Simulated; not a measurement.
# Charge state +1 of Cl_i (8-fold void) in NaCl (Fm-3m), part 2 of 2

One charge state (+1) of a self-interstitial in NaCl (Fm-3m), run in a cell of 54 host atoms with 1 Cl put in.

Plane-wave PAW DFT, PBEsol and r2SCAN; relaxation and single points of a defect supercell at fixed charge in a uniform background.

So far: Starting point; Relaxing the atoms, PBEsol.

### 2. Relaxing the atoms, PBEsol (continued)

Level of this step: plane-wave PAW DFT, PBEsol; relaxation of all atoms of a defect supercell at fixed charge in a uniform background; PAW set soft_1.

The steps of the relaxation:

| step | energy less that of the first step (eV) | largest force component (eV/Å) |
| --- | --- | --- |
| 1 | 0.0000 | 1.6133 |
| 2 | -1.8751 | 1.0932 |
| 3 | -2.7514 | 1.2578 |
| 4 | -3.1309 | 1.0021 |
| 5 | -3.4604 | 0.8769 |
| 6 | -3.7656 | 0.6926 |
| 7 | -4.0034 | 0.4049 |
| 8 | -4.1871 | 0.3173 |
| 9 | -4.3529 | 0.1874 |
| 10 | -4.4275 | 0.1385 |
| 11 | -4.4243 | 0.2964 |
| 12 | -4.4491 | 0.0360 |
| 13 | -4.4522 | 0.0314 |
| 14 | -4.4542 | 0.0365 |
| 15 | -4.4577 | 0.0483 |
| 16 | -4.4603 | 0.0344 |
| 17 | -4.4639 | 0.0236 |
| 18 | -4.4633 | 0.0947 |
| 19 | -4.4659 | 0.0172 |
| 20 | -4.4670 | 0.0154 |
| 21 | -4.4674 | 0.0163 |

Relaxation steps 11, 18 were tried and not accepted.

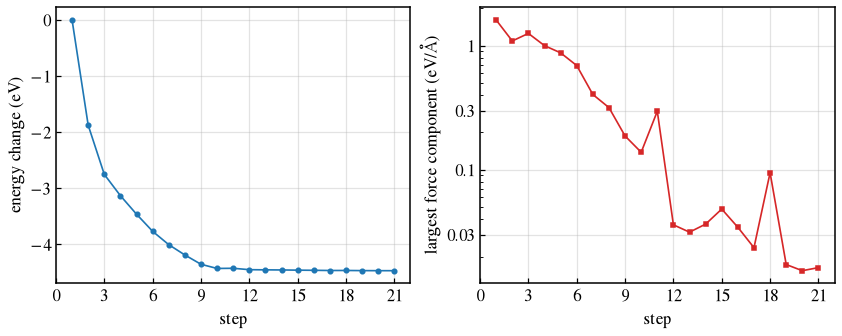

Energy and largest force along the relaxation.

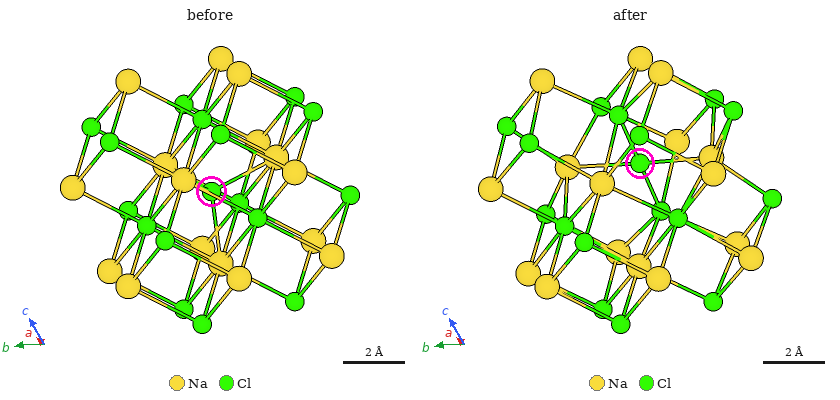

Before and after: the atoms that start within 5 Å of the centre. Cl55, which moves most, is ringed if it is among them.

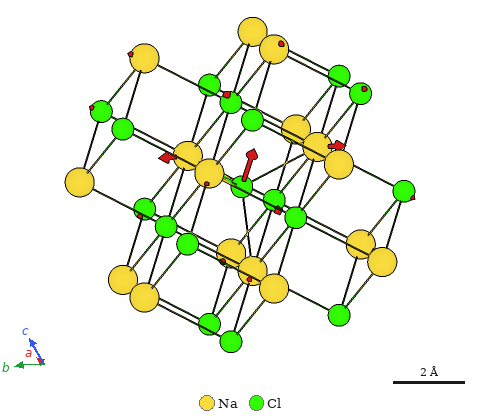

Displacements in the relaxation from the typed sites near the centre, scaled, the mean shift taken out; the longest in the cell stands for 1.38 Å.

The atoms that moved most (Å, from the sites as typed, ahead of the random displacement, the mean shift of all atoms taken out):

| atom | dx | dy | dz | length |
| --- | --- | --- | --- | --- |
| Cl55 | -0.023 | 1.376 | 0.023 | 1.376 |
| Na19 | -0.416 | -0.029 | -0.428 | 0.598 |
| Na25 | 0.428 | -0.023 | 0.416 | 0.598 |
| Cl24 | -0.227 | -0.028 | 0.227 | 0.322 |
| Cl2 | 0.192 | -0.023 | -0.192 | 0.273 |
| Na47 | 0.028 | -0.025 | 0.191 | 0.194 |
| Na41 | -0.191 | -0.026 | -0.028 | 0.194 |
| Na3 | -0.022 | -0.025 | -0.177 | 0.180 |

The largest force component ends at 0.0163 eV/Å, within the tolerance of 0.02 eV/Å. The energy fell by 4.47 eV, counted from the randomly displaced start.

Neighbours of Cl55 at the end:

| atom | distance (Å) |
| --- | --- |
| Cl24 | 2.270 |
| Cl2 | 2.284 |
| Na19 | 2.578 |
| Na25 | 2.578 |
| Cl32 | 3.428 |
| Cl12 | 3.430 |
| Cl20 | 3.431 |
| Cl6 | 3.434 |
| Na37 | 3.481 |
| Na29 | 3.482 |

### 3. Single point

The relaxed structure is kept and the sampling changed to a 2×2×2 shifted mesh. This run also reports how far each state near the gap is spread.

The sampling is now a 2×2×2 shifted mesh.

qp1.point/input.yaml

```yaml
crystal:
  checkpoint: "../qp1.relax_smeared.run"
  host: checkpoint
total_charge: 1
basis:
  ecutwfc: 420
  xc_grid: 2
hamiltonian:
  xc: pbesol
  pseudopotentials: { kind: paw, paw: { folder: soft_1 }, xc_functional: pbe }
kpoints:
  mp_grid: { grid: [2, 2, 2], shift: [0.5, 0.5, 0.5] }
scf:
  occupations: { method: fermi_dirac, width: 0.01 }
  max_iter: 100
output:
  forces: true
  eigenvalues: true
  charged_corrections:
    epsilon: 2.56
    static_epsilon: 6.02
    defect_position: [0.25, 0.25, 0.916667]
  eigenstates: { localisation: true }
  populations: true
  band_densities: [{ bands: [v1, v1] }, { bands: [c1, c1] }]
  write_density: true
  write_potential: true
  volumetric_format: npy
checkpoint:
  read: "../qp1.relax_smeared.run"
  write: "../qp1.point.run"
  compress: false
  write_wavefunctions: false
  write_every: 100000
```

Command:

```sh
$ dft run input.yaml --threads 4 --pin off --max-ram 7536MiB --backend cpu --events-out ev --progress --plain --runs-dir out
```

Numbers of over 12 decimals in the logs are rounded to 6 here.

The program printed:

```text
[...]
crystal.checkpoint: the structure is that of <dir>, a `relax` run, at its step 21: its result, under pbesol at a charge of 1 e; 55 atoms read, 0 with a starting moment; crystal.structure_sha256 for this input is
[...]
Crystal: 55 atoms, lattice volume = 1186.628 Å³
Basis set: ecut = 420 eV, 23289 PW (Γ), exchange–correlation on 160×160×160 points (8 copies of the dense FFT grid, shifted against one another)
Bands: 274, of which v1, the nominal top of the filled ones, is band 219 counted from 1 (218 counted from 0)
Symmetry: 1 space group operations
[...]
k-points: 4 of 8 (time reversal used)
[...]
Stability of the state it starts from, as read at its close in the unpolarized treatment: not read negative (Ritz values of 1 − χ₀K, real part plus size of imaginary part, from 1.0 to 1.2, by its mixing steps under no symmetry)
[...]
iter 1 solved again at ethr=2.02e-6 eV; its pass at ethr=3.10e-3 eV (dr2=8.84e-3 eV) is discarded
[...]
SCF iter   7: F=-69649.844655 eV  HF=-69649.844655 eV  |F-HF|=3.35e-10  |Δ(HF+E_count)|=   7.55e-8  Δρ=1.14e-6  dr2=1.88e-8  ethr=2.28e-11  ⟨swp⟩=8.0  Hψ=6731  notcnv=0
SCF 1 converged in 7 iterations: F = -69649.844655 eV  dr2 = 1.88e-8
[...]
SCF converged after 7 iterations
Free energy (F): -69649.844655 eV
[...]
Internal energy: -69649.844655 eV  (E = F + TS)
E sigma→0 (E₀):  -69649.844655 eV
Fermi energy:    2.372704 eV
[...]
--- Forces (eV/Å), atoms counted from 1 ---
  atom   1  Na    -0.00106876     0.00221989     0.00028342
  atom   2  Cl    -0.09538945    -0.00059845     0.09558970
  [... 3 atoms left out ...]
  atom   6  Cl     0.00232676    -0.00169101     0.00318319
  atom   7  Na     0.00013595     0.00159321     0.00015964
  [... 4 atoms left out ...]
  atom  12  Cl    -0.00001656    -0.00487408    -0.00140063
  [... 6 atoms left out ...]
  atom  19  Na     0.01024506     0.00164983     0.01461703
  atom  20  Cl    -0.00322803     0.00448331    -0.00009692
  [... 3 atoms left out ...]
  atom  24  Cl     0.10089600     0.00292709    -0.10105845
  atom  25  Na    -0.01461545    -0.00227354    -0.01033330
  [... 3 atoms left out ...]
  atom  29  Na     0.00071102     0.00189151     0.00042763
  [... 25 atoms left out ...]
  atom  55  Cl    -0.00469822    -0.00405298     0.00463708
  max |Σ_I F_I| component: 4.75e-5 eV/Å
--- Charged-cell corrections in eV (Makov–Payne, q = +1.000 e, ε = 2.560 of the electrons, 6.020 with the ions) ---
[...]
E_corr1          = +0.767273  (monopole, q²α_M/2εL)
  F Makov-Payne    = n/a  (the rows are of the electrons' constant alone; dft place-levels tells what screens the charge)
[...]
--- Band table (eV) ---
[...]
[... further k-points left out ...]
--- Löwdin populations: 55 sites ---
  site symbol       q [e]
     0     Na      8.3101
     1     Cl      7.2703
  [... 3 atoms left out ...]
     5     Cl      7.6442
     6     Na      8.3086
  [... 4 atoms left out ...]
    11     Cl      7.6443
  [... 6 atoms left out ...]
    18     Na      8.3068
    19     Cl      7.6443
  [... 3 atoms left out ...]
    23     Cl      7.2552
    24     Na      8.3068
  [... 3 atoms left out ...]
    28     Na      8.3084
  [... 25 atoms left out ...]
    54     Cl      6.9701
  spilling = 0.002490 (of n_electrons = 438.000000)
--- Band densities, each state counted as filled ---
  window                                       electrons  max residual (eV)  cut levels
  bands: [v1, v1]                               2.000000             3.0e-9           0
  bands: [c1, c1]                               2.000000             1.9e-4           0
```

Wall time 42 s (4 threads of Intel Xeon 6975P-C (Granite Rapids), shared host); peak memory 5.5 GiB.

In the SCF lines HF is the Harris–Foulkes energy and dr2 the Hartree energy of the density residual, in eV; the loop may stop once dr2 is under the threshold and the program's other checks hold. Hψ counts applications of the Hamiltonian.

Under PBEsol at a 2×2×2 shifted mesh the largest force component on this structure is 0.10 eV/Å, so it isn't at rest in these settings.

From eigenstates.tsv, first k-point; energies on the run's zero. The participation number counts the atoms that a state is spread over, of 55; bands count from 0.

| spin | band | energy (eV) | occupation | participation | largest share on | share |
| --- | --- | --- | --- | --- | --- | --- |
| both | 213 | 1.175 | 2.00 | 20.7 | Cl22 | 0.06 |
| both | 214 | 1.206 | 2.00 | 20.7 | Cl40 | 0.13 |
| both | 215 | 1.211 | 2.00 | 19.5 | Cl6 | 0.10 |
| both | 216 | 1.229 | 2.00 | 21.3 | Cl16 | 0.06 |
| both | 217 | 1.321 | 2.00 | 24.3 | Cl48 | 0.06 |
| both | 218 | 1.327 | 2.00 | 26.3 | Cl4 | 0.05 |
| both | 219 | 3.588 | 0.00 | 3.4 | Cl55 | 0.39 |
| both | 220 | 6.646 | 0.00 | 53.4 | Na19 | 0.02 |
| both | 221 | 7.870 | 0.00 | 53.1 | Na19 | 0.03 |
| both | 222 | 8.224 | 0.00 | 42.8 | Na19 | 0.05 |
| both | 223 | 8.319 | 0.00 | 43.3 | Cl2 | 0.06 |

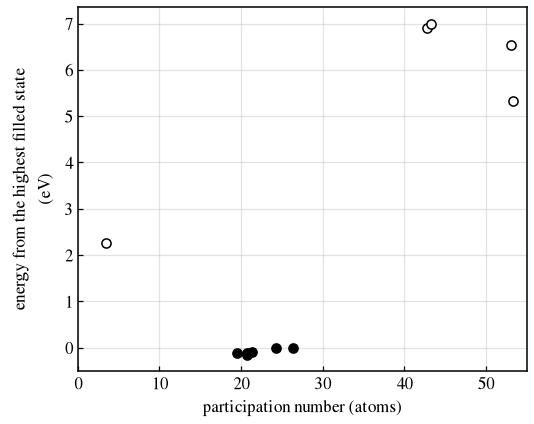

States next to the filling edge at the first k-point: energy against spread. Filled marks are occupied, open marks empty.

Under PBEsol at the first k-point of a 2×2×2 shifted mesh, the highest filled state is spread over 26 of 55 atoms, and the lowest empty one, 2.26 eV above it, is spread over 3 of 55 atoms.

Löwdin populations of the atoms near the centre, and their excess over far atoms of the same element, which can also hold differences between inequivalent host sites (the log counts sites from 0):

| atom | distance from the centre (Å) | electrons | excess |
| --- | --- | --- | --- |
| Cl55 | 1.38 | 6.970 | -0.671 |
| Cl12 | 2.46 | 7.644 | 0.004 |
| Cl6 | 2.47 | 7.644 | 0.004 |
| Na29 | 2.48 | 8.308 | -0.003 |
| Na7 | 2.49 | 8.309 | -0.003 |
| Cl2 | 2.64 | 7.270 | -0.370 |
| Cl24 | 2.68 | 7.255 | -0.385 |
| Na25 | 2.92 | 8.307 | -0.004 |

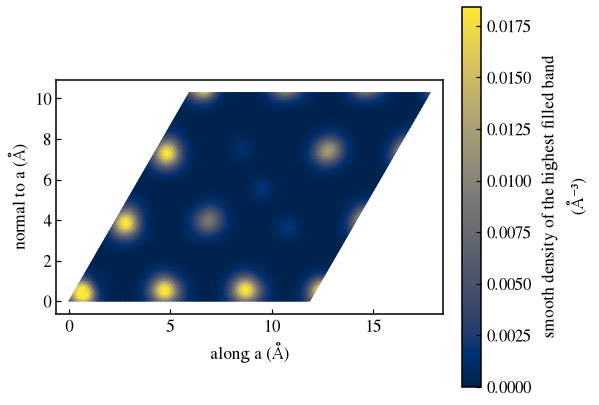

Smooth density of the highest filled band in the ac plane at fractional y = 0.250, through the centre.

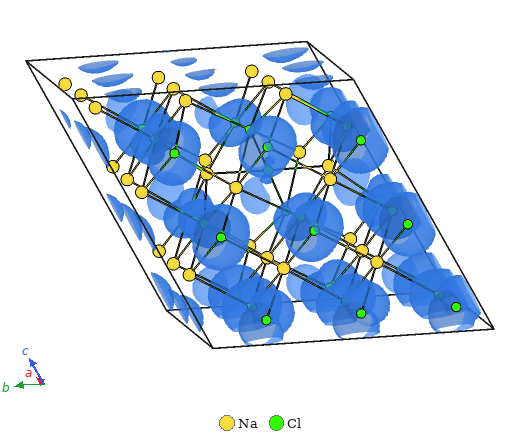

Surface of smooth density of the highest filled band = 0.0044 Å⁻³, which holds about 70 % of the integral of its size. Bonds to atoms that aren't drawn are left out.

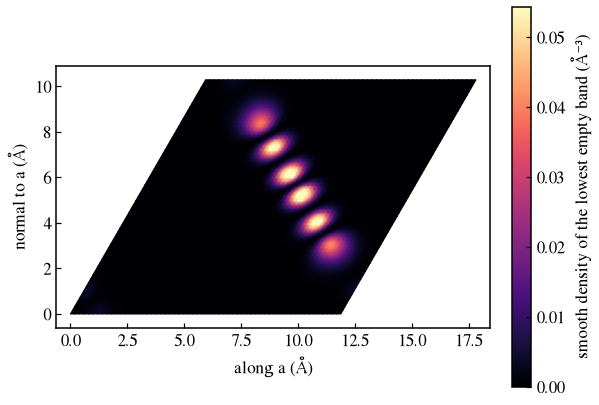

Smooth density of the lowest empty band in the ac plane at fractional y = 0.250, through the centre.

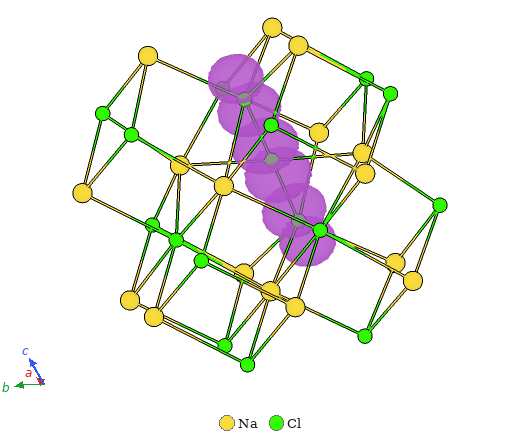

Surface of smooth density of the lowest empty band = 0.054 Å⁻³, which holds about 70 % of the integral of its size. Atoms within 5.5 Å of the centre are drawn.

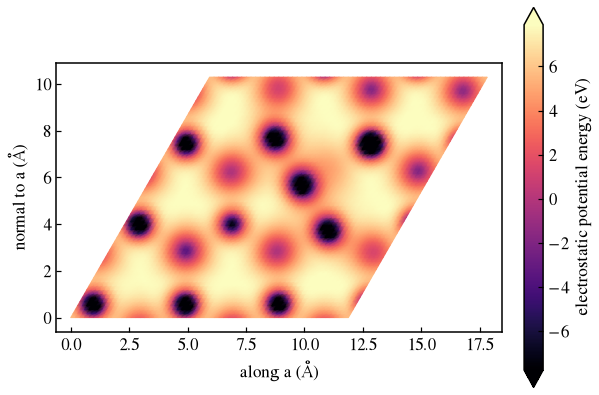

Electrostatic potential energy in the ac plane at fractional y = 0.250, through the centre. With pseudopotentials it is smooth inside the atoms' cores, unlike the true potential.

### 4. Single point on the relaxed structure, r2SCAN

r2SCAN on the same structure is run to see how far the result rests on the functional, though not on the errors that semilocal functionals share; the sampling changes too, to one point at (¼, ¼, ¼), so differences hold both changes. This run also reports how far each state near the gap is spread.

The sampling is now one point at (¼, ¼, ¼).

qp1.r2scan/input.yaml

```yaml
crystal:
  checkpoint: "../qp1.relax_smeared.run"
  host: checkpoint
total_charge: 1
basis:
  ecutwfc: 500
  xc_grid: 2
hamiltonian:
  xc: r2scan
  pseudopotentials: { kind: paw, paw: { folder: soft_1 } }
kpoints:
  mp_grid: { grid: [1, 1, 1], shift: [0.25, 0.25, 0.25] }
scf:
  occupations: { method: fermi_dirac, width: 0.01 }
  max_iter: 100
output:
  forces: true
  eigenvalues: true
  charged_corrections:
    epsilon: 2.56
    static_epsilon: 6.02
    defect_position: [0.25, 0.25, 0.916667]
  eigenstates: { localisation: true }
  populations: true
  band_densities: [{ bands: [v1, v1] }, { bands: [c1, c1] }]
  write_density: true
  write_potential: true
  volumetric_format: npy
checkpoint:
  write: "../qp1.r2scan.run"
  compress: false
  write_wavefunctions: false
  write_every: 100000
```

The program printed:

```text
[...]
Crystal: 55 atoms, lattice volume = 1186.628 Å³
Basis set: ecut = 500 eV, 30155 PW (Γ), exchange–correlation on 180×180×180 points (8 copies of the dense FFT grid, shifted against one another)
Bands: 274, of which v1, the nominal top of the filled ones, is band 219 counted from 1 (218 counted from 0)
Symmetry: 1 space group operations
[...]
k-points: 1
[...]
SCF iter   1: F=—  HF=-70677.141425 eV  |F-HF|=—  |Δ(HF+E_count)|=         —  Δρ=8.40e-2  dr2=7.39e1  dr2_τ=2.85e-1  ethr=3.10e-3  ⟨swp⟩=6.0  Hψ=1014  notcnv=0  defer=38
[...]
SCF iter  10: F=-70645.143532 eV  HF=-70645.143532 eV  |F-HF|=1.12e-8  |Δ(HF+E_count)|=   2.21e-7  Δρ=1.70e-6  dr2=3.93e-8  dr2_τ=2.24e-9  ethr=2.28e-11  ⟨swp⟩=27.0  Hψ=3127  notcnv=0
SCF 1 converged in 10 iterations: F = -70645.143532 eV  dr2 = 3.93e-8
[...]
SCF converged after 10 iterations
Free energy (F): -70645.143532 eV
[...]
[... 25 atoms left out ...]
  atom  55  Cl    -0.00663298    -0.00462295     0.00709258
  max |Σ_I F_I| component: 7.89e-3 eV/Å
[...]
E_corr1          = +0.767273  (monopole, q²α_M/2εL)
[...]
--- Band table (eV) ---
[...]
--- Löwdin populations: 55 sites ---
  site symbol       q [e]
     0     Na      8.2901
     1     Cl      7.2875
  [... 3 atoms left out ...]
     5     Cl      7.6703
     6     Na      8.2890
  [... 4 atoms left out ...]
    11     Cl      7.6698
  [... 6 atoms left out ...]
    18     Na      8.2882
    19     Cl      7.6703
  [... 3 atoms left out ...]
    23     Cl      7.2721
    24     Na      8.2882
  [... 3 atoms left out ...]
    28     Na      8.2887
  [... 25 atoms left out ...]
    54     Cl      6.9705
  spilling = 0.002180 (of n_electrons = 438.000000)
--- Band densities, each state counted as filled ---
  window                                       electrons  max residual (eV)  cut levels
  bands: [v1, v1]                               2.000000             1.9e-9           0
  bands: [c1, c1]                               2.000000             1.8e-4           0
[key lines of the parts left out:]
Fermi energy:    2.254658 eV
```

Wall time 23 s (4 threads); peak memory 2.8 GiB.

Under r2SCAN at one point at (¼, ¼, ¼) the largest force component on this structure is 0.09 eV/Å.

Under r2SCAN at one point at (¼, ¼, ¼), the highest filled state is spread over 26 of 55 atoms, and the lowest empty one, 2.57 eV above it, is spread over 3 of 55 atoms.

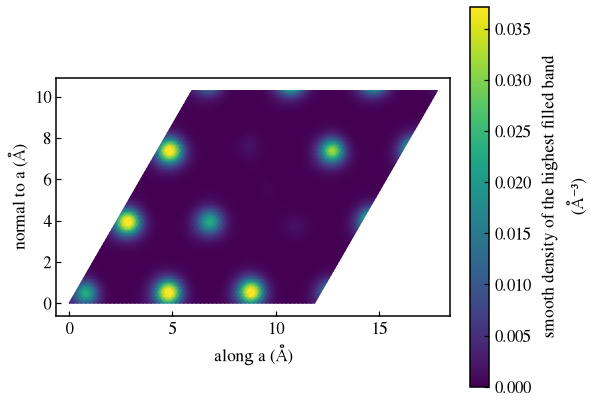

Smooth density of the highest filled band in the ac plane at fractional y = 0.250, through the centre.

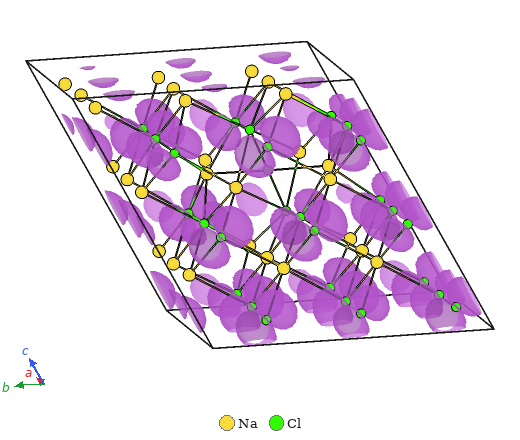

Surface of smooth density of the highest filled band = 0.0058 Å⁻³, which holds about 70 % of the integral of its size. Bonds to atoms that aren't drawn are left out.

From the caveats of place-levels on the PBEsol run of this state at a 2×2×2 shifted mesh, each cut to its opening words:

- charge +1: it parts from the run at its places by a charge that spreads by about 2 Å along one vector (1.7 Å or more is wide), by its potential at epsilon 2.56, taken for [...]
- charge +1: its displacements don't fall off away from the defect: farther atoms stand 0.044 Å off the host's places

### 5. Outcome

| Quantity | Value |
| --- | --- |
| charge | +1 |
| total moment | none, the run has no spin polarisation |
| energy gained in the first finished relaxation of this state as set up | 4.47 eV, from the start as set up |
| largest displacement from the places given at the start (PBEsol) | 1.38 Å |
| neighbours of Cl55 (PBEsol) | Cl 2.27, Cl 2.28, Na 2.58, Na 2.58, Cl 3.43, Cl 3.43, Cl 3.43, Cl 3.43, Na 3.48, Na 3.48 Å |
| highest filled state at the first k-point (PBEsol, 2×2×2 shifted mesh) | spread over 26 of 55 atoms |
| lowest empty state at the first k-point (PBEsol, 2×2×2 shifted mesh) | 2.26 eV above it, spread over 3 of 55 atoms |
| highest filled state at the first k-point (r2SCAN, one point at (¼, ¼, ¼)) | spread over 26 of 55 atoms |
| lowest empty state at the first k-point (r2SCAN, one point at (¼, ¼, ¼)) | 2.57 eV above it, spread over 3 of 55 atoms |

In words: At charge +1 the cell relaxes by 4.47 eV from its start (a figure that depends in part on that start) in its first finished relaxation; after the last one (PBEsol) atoms stand up to 1.38 Å from the places given at the start; at the first k-point (PBEsol, 2×2×2 shifted mesh) the highest filled state is spread over 26 of 55 atoms and the lowest empty one lies 2.26 eV above it. place-levels (PBEsol) holds charge +1 at 0 μB (lowest) and 2 μB (1.35 eV over the lowest), and puts (+1/0) at 1.48 eV above the valence top, with a gap of 5.01 eV. The energy fell by 4.467 eV from the randomly displaced start; against the sites as typed, Cl55 ends farthest off, by 1.38 Å, once the mean shift is taken out. Cl55 ends 1.38 Å from where it was put, so the defect's name tells the start alone. Under PBEsol at a 2×2×2 shifted mesh the largest force component on this structure is 0.10 eV/Å, so it isn't at rest in these settings. Against a neutral run at the same places, place-levels reads the difference in charge as wide (2.05 Å where it is widest against the cell, wide from 1.68 Å); the carrier so read can be that of either run. Fixed occupations did not converge here, and a width of 0.01 eV did. Keep in mind (PBEsol results): PBEsol makes the gap too small and tends to spread out bound carriers; force components of up to 0.10 eV/Å remain in a run at the final settings.

[Logs are printed without paths, hosts, clocks, repeated set-up lines and the standing remarks that a program may print on its own settings, such as how far it seeks lower states.]

[Hosts, paths, dates, database ids (printed as entryN), source tags and the programs' standing remarks are cut or masked in the printed files.]

[A defect's name tells the site on which it was built; relaxed atoms can leave that site.]

[For some hosts the program warned that the k-mesh of the response run may be too coarse for force constants and the static dielectric constant; such warnings are not shown here.]
